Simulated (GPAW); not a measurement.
# Monolayer GeS, strain +3 %: surface electronic structure

Aim: the bands that angle-resolved photoemission would see on monolayer GeS, strain +3 %, and the vacuum level.

Method: DFT, PBEsol, PAW datasets of GPAW, plane waves, scalar-relativistic, in GPAW 26.7.0.

### 1. Starting point

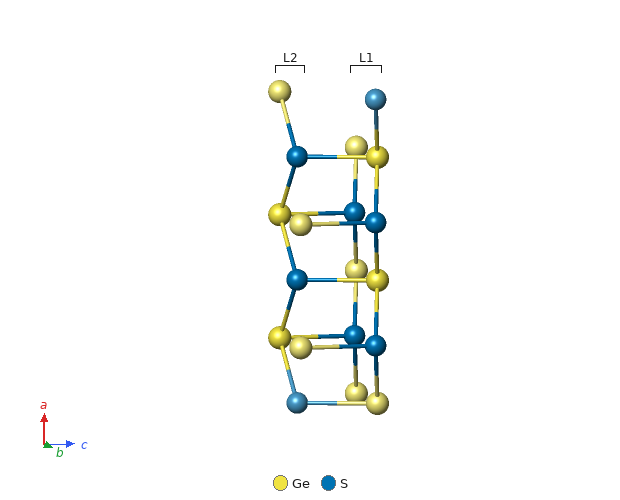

The cell as given, from the side, with the c axis across the page (germanium yellow, sulfur blue). 2×1×1 cells are drawn. Some periodic images of atoms are drawn too.

The cell holds 4 atoms: 2 Ge and 2 S. Cell: a = 3.755 Å, b = 4.428 Å, c = 17.681 Å, α = 90.0°, β = 90.0°, γ = 90.0°. It derives from GeS. How the cell was made: sheets cut from a layered crystal; 1 sheet; biaxial strain (%): 3. Regions: L1, 2 atoms (1 S and 1 Ge); L2, 2 atoms (1 Ge and 1 S). Vacuum lies along c.

As a file:

```xyz
4
Lattice="3.7554 0.0000 0.0000 0.0000 4.4280 0.0000 0.0000 0.0000 17.6810" Properties=species:S:1:pos:R:3
Ge    2.8165    2.7794   10.1810
S     0.9388    4.4178    9.8834
S     2.8165    2.2038    7.7977
Ge    0.9388    0.5655    7.5000
```

### 2. Relaxing the atoms

The cut or typed positions aren't at rest, and spectra shift with geometry, so the relaxation comes first.

run.py

```python
import json
import numpy as np
from ase import Atoms
from ase.parallel import paropen
from gpaw import GPAW, PW, FermiDirac, Mixer, MixerDif, setup_paths
from ase.constraints import FixAtoms
from ase.optimize import BFGS

setup_paths.insert(0, '.')
atoms = Atoms(['Ge', 'S', 'S', 'Ge'],
              cell=[[3.75538, 0.0, 0.0], [0.0, 4.42797, 0.0], [0.0, 0.0, 17.68104]],
              scaled_positions=[[0.75, 0.6277, 0.575817], [0.25, 0.9977, 0.558982], [0.75, 0.4977, 0.441018], [0.25, 0.1277, 0.424183]],
              pbc=(True, True, True))
params = dict(mode=PW(420),
              xc='PBEsol',
              kpts={'size': (6, 6, 1), 'gamma': True},
              occupations=FermiDirac(0.02),
              nbands=-8,
              maxiter=200,
              txt='gs.txt',
              mixer=Mixer(0.05, 8, 80))
atoms.calc = calc = GPAW(**params)
opt = BFGS(atoms, trajectory='relax.traj', logfile='relax.log')
done = opt.run(fmax=0.03, steps=45)
atoms.get_potential_energy()
ef = calc.get_fermi_level()
nk, ns = len(calc.get_ibz_k_points()), calc.get_number_of_spins()
out = dict(free=atoms.get_potential_energy(force_consistent=True), ef=ef, nel=calc.get_number_of_electrons(), cell=atoms.cell[:], frac=atoms.get_scaled_positions(wrap=False),
           eig=[[calc.get_eigenvalues(k, s) for k in range(nk)] for s in range(ns)], forces=atoms.get_forces(apply_constraint=False), done=bool(done))
out['v'] = calc.get_electrostatic_potential().mean(axis=(0, 1))
with paropen('out.json', 'w') as f:
    json.dump(out, f, default=lambda a: a.tolist())
```

Launch:

```console
$ gpaw-setup -f PBEsol Ge > setup.log
$ gpaw-setup -f PBEsol S > setup.log
$ OMP_NUM_THREADS=1 mpirun -n 2 gpaw python run.py > run.log
```

Numbers of over 12 decimals in the logs are rounded to 6 here.

What it wrote:

```text
__  _  _
 | _ |_)|_||  |
 |__||  | ||/\| - 26.7.0

units:  Angstrom and eV
cores:  2
OpenMP: True

Versions:

Paths:
        _gpaw.cpython-312-x86_64-linux-gnu.so

Git-hashes:

OMP_NUM_THREADS: 1

Environment variables:
  GPAW_CPUPY:          False
  GPAW_DEBUG:          False
  GPAW_MPI_BACKEND:    cgpaw
  GPAW_MPI_OPTIONS:    None
  GPAW_NO_C_EXTENSION: False
  GPAW_NO_GPU_MPI:     False
  GPAW_TRACE:          False
  GPAW_USE_GPUS:       False

Input parameters:
  mode=PW(ecut=420.0),
  kpts=MonkhorstPack(size=(6, 6, 1), gamma=True),
  maxiter=200,
  mixer=Pulay(name='pulay', nmaxold=8, beta=0.05, weight=80, sigma=0.015, g_ss=None),
  nbands=-8,
  occupations=Occupations(name='fermi-dirac', width=0.02, fixmagmom=False),
  xc=XC(name='PBEsol')

Diagonalizing LCAO Hamiltonian
Converting LCAO to pw mode
    .--------.
   /|        |
  / |        |
 *  |        |
 |  |        |
 |  |        |
 |  |        |
 |  |        |
 |  |        |
 |  |        |
 |  | S   Ge |
 |  |        |
 |  |        |
 |  |        |
 |  |    S   |
 |  Ge       |
 |  |        |
 |  |        |
 |  |        |
 |  |        |
 |  |        |
 |  |        |
 |  .--------.
 | /        /
 |/        /
 *--------*

Atoms  # Å, Bohr magnetons
|   | symbol |        x |        y |         z |    initial magnetic moments |
|---|--------|----------|----------|-----------|-----------------------------|
| 0 |     Ge | 2.816535 | 2.779437 | 10.181043 | ( 0.0000,  0.0000,  0.0000) |
| 1 |      S | 0.938845 | 4.417786 |  9.883383 | ( 0.0000,  0.0000,  0.0000) |
| 2 |      S | 2.816535 | 2.203801 |  7.797657 | ( 0.0000,  0.0000,  0.0000) |
| 3 |     Ge | 0.938845 | 0.565452 |  7.499997 | ( 0.0000,  0.0000,  0.0000) |

Unit cell  # Å
| periodic |        x |        y |         z |   lengths |    angles |
|----------|----------|----------|-----------|-----------|-----------|
|      yes | 3.755380 | 0.000000 |  0.000000 |  3.755380 | 90.000000 |
|      yes | 0.000000 | 4.427970 |  0.000000 |  4.427970 | 90.000000 |
|      yes | 0.000000 | 0.000000 | 17.681040 | 17.681040 | 90.000000 |

Number of symmetries: 1
Symmetry operations  # r_c * U_cc + t_c -> r_c
|   | kind |            matrix            |
|---|------|------------------------------|
| 0 |  E   |  1, 0, 0,  0, 1, 0,  0, 0, 1 |

BZ-sampling:
  Number of BZ points: 36
  Number of IBZ points: 20

  Monkhorst-Pack size: [6, 6, 1]
  Monkhorst-Pack shift: [0.083333, 0.083333, 0.0]

K-points  # in reciprocal-cell coordinates
|     |                                coordinates |     weight |
|-----|--------------------------------------------|------------|
|   0 | (  0.00000000,   0.00000000,   0.00000000) | 0.02777778 |
|   1 | (  0.00000000,   0.16666667,   0.00000000) | 0.05555556 |
|   2 | (  0.00000000,   0.33333333,   0.00000000) | 0.05555556 |
|   3 | (  0.00000000,   0.50000000,   0.00000000) | 0.02777778 |
|   4 | (  0.16666667,  -0.33333333,   0.00000000) | 0.05555556 |
|   5 | (  0.16666667,  -0.16666667,   0.00000000) | 0.05555556 |
|   6 | (  0.16666667,   0.00000000,   0.00000000) | 0.05555556 |
|   7 | (  0.16666667,   0.16666667,   0.00000000) | 0.05555556 |
|   8 | (  0.16666667,   0.33333333,   0.00000000) | 0.05555556 |
|   9 | (  0.16666667,   0.50000000,   0.00000000) | 0.05555556 |
| ... |                                            |            |
|  19 | (  0.50000000,   0.50000000,   0.00000000) | 0.02777778 |

Plane wave coefficients: 5772
Cutoff: 420.0 eV

Spin-components: 1 (collinear spins)
Bands:           18
Projectors:      20
Spin-degeneracy: 2
Datatype:        complex128

  Storage: CPU
  Wave functions: 33_229_440 bytes (16_614_720 per core)
  Projectors: 42_459_840 bytes (21_229_920 per core)

Parallelization:
  kpt:    2
  domain: 1
  band:   1

Density:
  Valence electrons: 20.0
  Components: 1
  Grid points: [18 21 84]
  Charge: 0.0  # |e|

Potential:
  Grid points: [18 21 84]

species:
  Ge:
    name:    Germanium
    Z:       32.0
    valence: 4
    core:    28
    charge:  0.0  # [|e|]
    compensation charges:
      type: gauss
      rc: 0.32  # [Å]
      lmax: 2
    cutoffs:
      filter: 1.77  # [Å]
      core: 3.42  # [Å]
    projectors
    | kind |    occ | energy [eV] | rcut [Å] |
    |------|--------|-------------|----------|
    |   4s |  2.000 |     -11.738 |    1.005 |
    |   4p |  2.000 |      -3.898 |    1.005 |
    |    s |        |      15.473 |    1.005 |
    |    p |        |      23.314 |    1.005 |
    |    d |        |       0.000 |    1.005 |

    Using partial waves for Ge as LCAO basis

  S:
    name:    Sulfur
    Z:       16.0
    valence: 6
    core:    10
    charge:  0.0  # [|e|]
    compensation charges:
      type: gauss
      rc: 0.24  # [Å]
      lmax: 2
    cutoffs:
      filter: 1.77  # [Å]
      core: 1.66  # [Å]
    projectors
    | kind |    occ | energy [eV] | rcut [Å] |
    |------|--------|-------------|----------|
    |   3s |  2.000 |     -17.192 |    0.974 |
    |   3p |  4.000 |      -6.978 |    0.979 |
    |    s |        |      10.020 |    0.974 |
    |    p |        |      20.234 |    0.979 |
    |    d |        |       0.000 |    0.900 |

    Using partial waves for S as LCAO basis

Reference energy: -135791.918536  # eV

eigensolver:
  PPCG
  Converge bands: occupied
  niter=2

density mixing:
  Pulay-Mixer
  Linear mixing parameters: 0.05
  Old densities: 8
  Fourier metric: weight=80, sigma=0.015

occupation numbers:
  Fermi-Dirac:
    width: 0.0200  # eV

poisson solver:
  ecut: 3360.0  # eV

xc functional:
  name: PBEsol with 2 nearest neighbor stencil

Initialization done in: 2.606 s

convergence criteria:
- Maximum [total energy] change in last 3 cyles: 0.0005 eV / valence electron
- Maximum integral of absolute [dens]ity change: 0.0001 electrons / valence electron
- Maximum integral of absolute [eigenst]ate change: 4e-08 eV^2 / valence electron
maximum number of iterations: 200

SCF iterations
|iter     |     time |      energy | eigst |  dens |
|---------|----------|-------------|-------|-------|
|iter:   1|          |  -19.745305 | -0.30 |       |
|iter:   2|          |  -19.652161 | -1.78 | -0.97 |
|iter:   3|          |  -19.332041 | -2.00 | -1.02 |
|iter:   4|          |  -19.325156 | -3.26 | -1.30 |
|iter:   5|          |  -19.302533 | -2.88 | -1.35 |
|iter:   6|          |  -19.308917 | -3.23 | -1.98 |
|iter:   7|          |  -19.299573c| -3.32 | -1.93 |
|iter:   8|          |  -19.299612c| -4.88 | -2.54 |
|iter:   9|          |  -19.299543c| -4.83 | -2.52 |
|iter:  10|          |  -19.299328c| -4.81 | -2.70 |
|iter:  11|          |  -19.299330c| -6.25 | -3.20 |
[...]
Energy contributions:
  Kinetic:          19.914426
  Coulomb:         -21.871943
  Zero:              0.083519
  External:          0.000000
  Xc:              -17.477248
  Entropy:          -0.000000
  Spinorbit:         0.000000
  ----------------------------
  Free energy:     -19.351246
  Extrapolated:    -19.351246

dipole moment: (0.000126, 9.163059, 0.000620)  # |e|*Ang

Fermi level: -1.437
Eigenvalues  # (at kpt = [0.000, 0.000, 0.000])
| band index |      eig [eV] | occ [0-2] |
|------------|---------------|-----------|
[...]
|        ... |               |           |
[...]
Gap: 1.838 eV
Transition (v -> c):
  (s=0, k=0, n=9, [0.00, 0.00, 0.00]) -> (s=0, k=12, n=10, [0.33, 0.00, 0.00])
Direct/indirect transitions are different
Direct gap: 1.989 eV
Transition at: (s=0, k=2, n=9, [0.00, 0.33, 0.00])

Forces  # eV/Ang
|        x |        y |        z |
|----------|----------|----------|
[...]
Force computation time: 0.175  # s
    .--------.
   /|        |
  / |        |
 *  |        |
[...]
|  | S      |
 |  |     Ge |
[...]
|  |    S   |
 |  Ge       |
[...]
|  .--------.
 | /        /
 |/        /
 *--------*

Atoms  # Å, Bohr magnetons
|   | symbol |        x |        y |         z |    initial magnetic moments |
|---|--------|----------|----------|-----------|-----------------------------|
| 0 |     Ge | 2.816535 | 2.788486 | 10.096390 | ( 0.0000,  0.0000,  0.0000) |
| 1 |      S | 0.938845 | 4.409666 |  9.901930 | ( 0.0000,  0.0000,  0.0000) |
| 2 |      S | 2.816535 | 2.195659 |  7.779066 | ( 0.0000,  0.0000,  0.0000) |
| 3 |     Ge | 0.938845 | 0.574507 |  7.584605 | ( 0.0000,  0.0000,  0.0000) |

Unit cell  # Å
| periodic |        x |        y |         z |   lengths |    angles |
|----------|----------|----------|-----------|-----------|-----------|
|      yes | 3.755380 | 0.000000 |  0.000000 |  3.755380 | 90.000000 |
|      yes | 0.000000 | 4.427970 |  0.000000 |  4.427970 | 90.000000 |
|      yes | 0.000000 | 0.000000 | 17.681040 | 17.681040 | 90.000000 |

Initialization done in: 0.397 s

convergence criteria:
- Maximum [total energy] change in last 3 cyles: 0.0005 eV / valence electron
- Maximum integral of absolute [dens]ity change: 0.0001 electrons / valence electron
- Maximum integral of absolute [eigenst]ate change: 4e-08 eV^2 / valence electron
maximum number of iterations: 200

SCF iterations
|iter     |     time |      energy | eigst |  dens |
|---------|----------|-------------|-------|-------|
|iter:   1|          |  -19.352105c| -4.27 |       |
[...]
|iter:   3|          |  -19.352002c| -5.31 | -3.15 |
|iter:   4|          |  -19.351996c| -6.18 | -3.58 |
|iter:   5|          |  -19.351990c| -6.54 | -3.57 |
|iter:   6|          |  -19.351989c| -7.29 | -4.00c|
|iter:   7|          |  -19.351989c| -8.18c| -4.17c|

Converged in 7 steps
SCF loop duration: 10.731 s (1.533 s/step)
Energy contributions relative to reference atoms: (reference = -135791.918536)

Energy contributions:
  Kinetic:          20.164308
  Coulomb:         -22.072658
  Zero:              0.083485
  External:          0.000000
  Xc:              -17.527124
  Entropy:           0.000000
  Spinorbit:         0.000000
  ----------------------------
  Free energy:     -19.351989
  Extrapolated:    -19.351989

dipole moment: (-0.000118, 9.168160, -0.000529)  # |e|*Ang

Fermi level: -1.437
Eigenvalues  # (at kpt = [0.000, 0.000, 0.000])
| band index |      eig [eV] | occ [0-2] |
|------------|---------------|-----------|
[...]
|        ... |               |           |
[...]
Gap: 1.841 eV
Transition (v -> c):
  (s=0, k=0, n=9, [0.00, 0.00, 0.00]) -> (s=0, k=12, n=10, [0.33, 0.00, 0.00])
Direct/indirect transitions are different
Direct gap: 1.985 eV
Transition at: (s=0, k=2, n=9, [0.00, 0.33, 0.00])

Forces  # eV/Ang
|        x |        y |        z |
|----------|----------|----------|
| -0.00000 | -0.00581 | -0.06623 |  # Ge   0
|  0.00000 |  0.00441 | -0.02920 |  # S    1
| -0.00000 |  0.00455 |  0.02870 |  # S    2
|  0.00000 | -0.00591 |  0.06554 |  # Ge   3

Force computation time: 0.195  # s
    .--------.
   /|        |
  / |        |
 *  |        |
[...]
|  | S      |
 |  |     Ge |
 |  |        |
 |  |        |
 |  |    S   |
 |  Ge       |
 |  |        |
 |  |        |
 |  |        |
 |  |        |
 |  |        |
 |  |        |
 |  .--------.
 | /        /
 |/        /
 *--------*

Atoms  # Å, Bohr magnetons
|   | symbol |        x |        y |         z |    initial magnetic moments |
|---|--------|----------|----------|-----------|-----------------------------|
| 0 |     Ge | 2.816535 | 2.788543 | 10.086942 | ( 0.0000,  0.0000,  0.0000) |
| 1 |      S | 0.938845 | 4.410078 |  9.902615 | ( 0.0000,  0.0000,  0.0000) |
| 2 |      S | 2.816535 | 2.196064 |  7.778255 | ( 0.0000,  0.0000,  0.0000) |
| 3 |     Ge | 0.938845 | 0.574569 |  7.593936 | ( 0.0000,  0.0000,  0.0000) |

Unit cell  # Å
| periodic |        x |        y |         z |   lengths |    angles |
|----------|----------|----------|-----------|-----------|-----------|
|      yes | 3.755380 | 0.000000 |  0.000000 |  3.755380 | 90.000000 |
|      yes | 0.000000 | 4.427970 |  0.000000 |  4.427970 | 90.000000 |
|      yes | 0.000000 | 0.000000 | 17.681040 | 17.681040 | 90.000000 |

Initialization done in: 0.398 s

convergence criteria:
- Maximum [total energy] change in last 3 cyles: 0.0005 eV / valence electron
- Maximum integral of absolute [dens]ity change: 0.0001 electrons / valence electron
- Maximum integral of absolute [eigenst]ate change: 4e-08 eV^2 / valence electron
maximum number of iterations: 200

SCF iterations
|iter     |     time |      energy | eigst |  dens |
|---------|----------|-------------|-------|-------|
|iter:   1|          |  -19.353424c| -3.81 |       |
|iter:   2|          |  -19.353232c| -5.34 | -2.66 |
|iter:   3|          |  -19.352668c| -4.43 | -2.74 |
|iter:   4|          |  -19.352631c| -6.04 | -3.24 |
|iter:   5|          |  -19.352599c| -6.37 | -3.41 |
|iter:   6|          |  -19.352593c| -6.95 | -3.64 |
|iter:   7|          |  -19.352593c| -7.88c| -3.78 |
|iter:   8|          |  -19.352592c| -7.51c| -3.89 |
|iter:   9|          |  -19.352592c| -7.67c| -4.13c|

Converged in 9 steps
SCF loop duration: 13.474 s (1.497 s/step)
Energy contributions relative to reference atoms: (reference = -135791.918536)

Energy contributions:
  Kinetic:          20.802167
  Coulomb:         -22.595752
  Zero:              0.082769
  External:          0.000000
  Xc:              -17.641776
  Entropy:          -0.000000
  Spinorbit:         0.000000
  ----------------------------
  Free energy:     -19.352592
  Extrapolated:    -19.352592

dipole moment: (0.000040, 9.177295, 0.000183)  # |e|*Ang

Fermi level: -1.437
Eigenvalues  # (at kpt = [0.000, 0.000, 0.000])
| band index |      eig [eV] | occ [0-2] |
|------------|---------------|-----------|
[...]
|        ... |               |           |
[...]
|         10 |        -0.155 |     0.000 |
|         11 |         0.377 |     0.000 |
|         12 |         1.049 |     0.000 |
|         13 |         1.986 |     0.000 |
|         14 |         2.394 |     0.000 |
|         15 |         3.119 |     0.000 |
|         16 |         3.272 |     0.000 |
|         17 |         3.895 |     0.000 |

Gap: 1.843 eV
Transition (v -> c):
  (s=0, k=0, n=9, [0.00, 0.00, 0.00]) -> (s=0, k=12, n=10, [0.33, 0.00, 0.00])
Direct/indirect transitions are different
Direct gap: 1.979 eV
Transition at: (s=0, k=2, n=9, [0.00, 0.33, 0.00])

Forces  # eV/Ang
|        x |        y |        z |
|----------|----------|----------|
| -0.00000 | -0.01345 | -0.00120 |  # Ge   0
|  0.00000 |  0.01210 |  0.01209 |  # S    1
| -0.00000 |  0.01236 | -0.01202 |  # S    2
|  0.00000 | -0.01365 |  0.00089 |  # Ge   3

Force computation time: 0.198  # s
```

Wall time 2.5 min (2 MPI ranks of Intel Xeon at 2.80GHz (Skylake/Cascade Lake), shared host).

Relaxation path:

| step | energy less that of the first step (eV) | largest force (eV/Å) |
| --- | --- | --- |
| 1 | 0.0000 | 0.6007 |
| 2 | -0.0120 | 0.5300 |
| 3 | -0.0459 | 0.1477 |
| 4 | -0.0470 | 0.0805 |
| 5 | -0.0474 | 0.0751 |
| 6 | -0.0482 | 0.1744 |
| 7 | -0.0519 | 0.0992 |
| 8 | -0.0527 | 0.0665 |
| 9 | -0.0533 | 0.0172 |

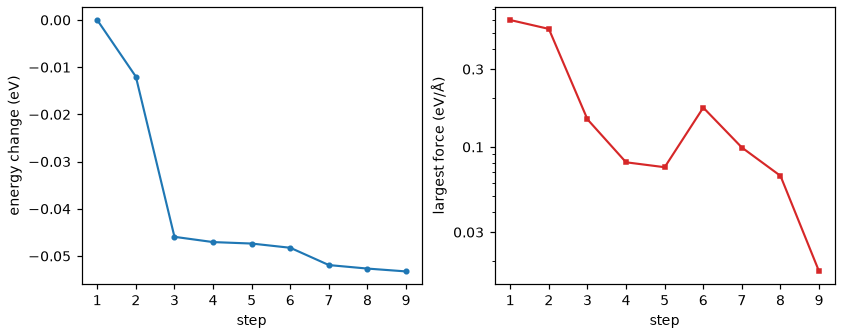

Energy and largest force along the relaxation.

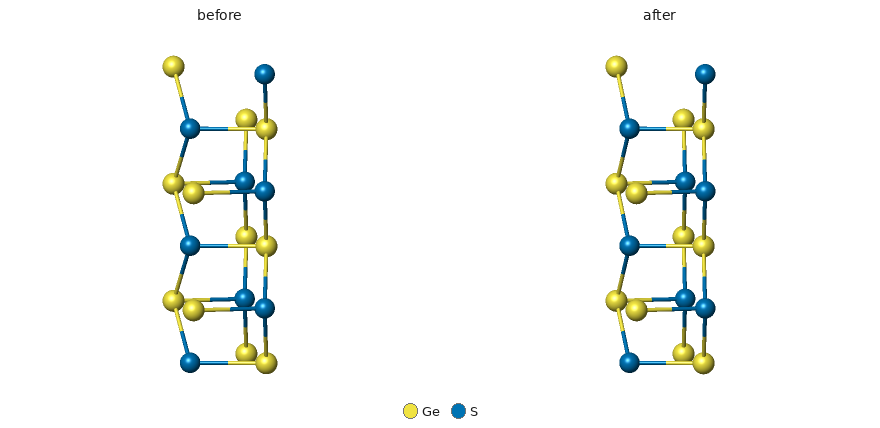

Before and after, at one scale.

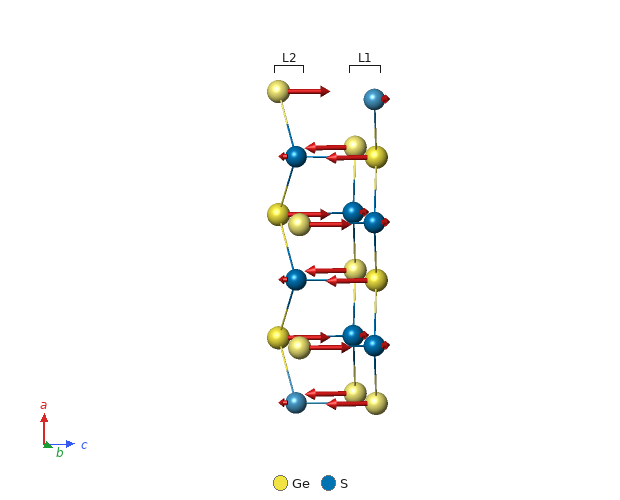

Displacements in the relaxation, exaggerated; the longest in the cell stands for 0.09 Å. 2×1×1 cells are drawn. Some periodic images of atoms are drawn too.

The atoms that moved most (Å):

| atom | dx | dy | dz | length |
| --- | --- | --- | --- | --- |
| Ge1 | 0.000 | 0.009 | -0.094 | 0.095 |
| Ge4 | 0.000 | 0.009 | 0.094 | 0.094 |
| S3 | 0.000 | -0.008 | -0.019 | 0.021 |
| S2 | 0.000 | -0.008 | 0.019 | 0.021 |

Final coordinates:

```xyz
4
Lattice="3.7554 0.0000 0.0000 0.0000 4.4280 0.0000 0.0000 0.0000 17.6810" Properties=species:S:1:pos:R:3
Ge    2.8165    2.7885   10.0869
S     0.9388    4.4101    9.9026
S     2.8165    2.1961    7.7783
Ge    0.9388    0.5746    7.5939
```

Numbers from this step:

* free energy: -19.35 eV
* Fermi energy: -1.437 eV
* gap on the k-mesh: 1.843 eV
* ionisation potential, upper face: 5.192 eV
* upper vacuum level less the lowest empty level (Kohn–Sham affinity): 3.348 eV
* ionisation potential, lower face: 5.192 eV

The relaxation ends 13 meV an atom lower, with a reported largest force of 0.017 eV/Å.

(Continued in part 2 of 2.)

[Logs are printed without paths, hosts, clocks, repeated set-up lines and the standing remarks that a program may print on its own settings, such as how far it seeks lower states.]

[Hosts, paths, dates, database ids (printed as entryN), source tags and the programs' standing remarks are cut or masked in the printed files.]

[Maps of the electrostatic potential energy from the unnamed code leave out the sawtooth potential of an applied field or a dipole correction, so their vacuum need not be flat; work functions include it.]
